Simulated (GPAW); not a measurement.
CsPbCl3 (Pm-3m), treated twice.

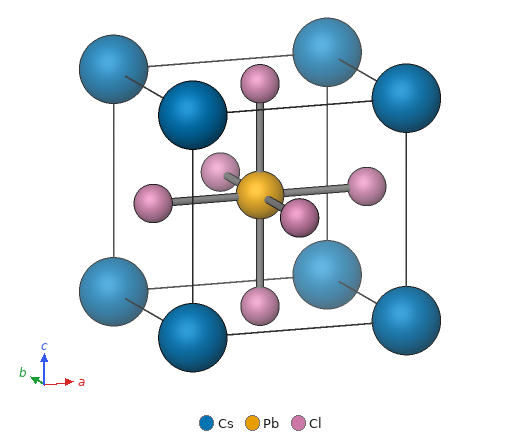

The structure (caesium blue, lead orange, chlorine pink). Some periodic images of atoms are drawn too.

```xyz
5
Lattice="5.6050 0.0000 0.0000 0.0000 5.6050 0.0000 0.0000 0.0000 5.6050" Properties=species:S:1:pos:R:3 pbc="T T T"
Cs    0.0000    0.0000    0.0000
Pb    2.8025    2.8025    2.8025
Cl    2.8025    2.8025    0.0000
Cl    0.0000    2.8025    2.8025
Cl    2.8025    0.0000    2.8025
```

The cell and positions come from the Crystallography Open Database and are kept as given unless a step says otherwise. Spin-orbit coupling is left out unless a run names it.

The first (GPAW, G0W0 on PBE, PAW, 4×4×4 mesh, 286 bands, screening to 80 eV, Godby-Needs plasmon pole) moved the gap on the mesh from 1.87 eV to 2.84 eV.

Q: What gap does the second give (GPAW, G0W0 with rALDA vertex on PBE, PAW, 4×4×4 mesh, 132 bands, screening to 48 eV, Godby-Needs plasmon pole)?

2.88 eV, that is +0.03 eV from the first. 

These stock PAW sets were not made for GW.

In the G0W0 with rALDA vertex run levels were corrected at 2 k points alone, so a gap called «on the mesh» is the least over those, and an edge elsewhere would be missed.

Measured cost of this study's runs, whether or not they are used above (GPAW, PBE, CsPbCl3, 5 atoms, k-mesh 4×4×4, cutoff 450 eV), all on 4 MPI ranks of Intel Xeon 6975P-C (Granite Rapids), shared host:

| run | bands | screening cutoff | frequencies | wall time |
| --- | --- | --- | --- | --- |
| states at fixed density | 296 | – | – | 96 s |
| GW | 286 | 80 eV | plasmon pole | 25 min |
| GW | 132 | 48 eV | plasmon pole | 5.2 min |

Each time is that of one step. Some steps read the files of earlier runs, which need not all be listed here.

[Paths, hosts, dates, memory and timing lines, banners, echoed tables and standing remarks are left out of the program output.]

[Logs are printed without paths, hosts, clocks, repeated set-up lines and the standing remarks that a program may print on its own settings, such as how far it seeks lower states.]

[Runs of the session that timed out or met a known fault of the program may be left out.]

[Hosts, paths, dates, database ids (printed as entryN), source tags and the programs' standing remarks are cut or masked in the printed files.]
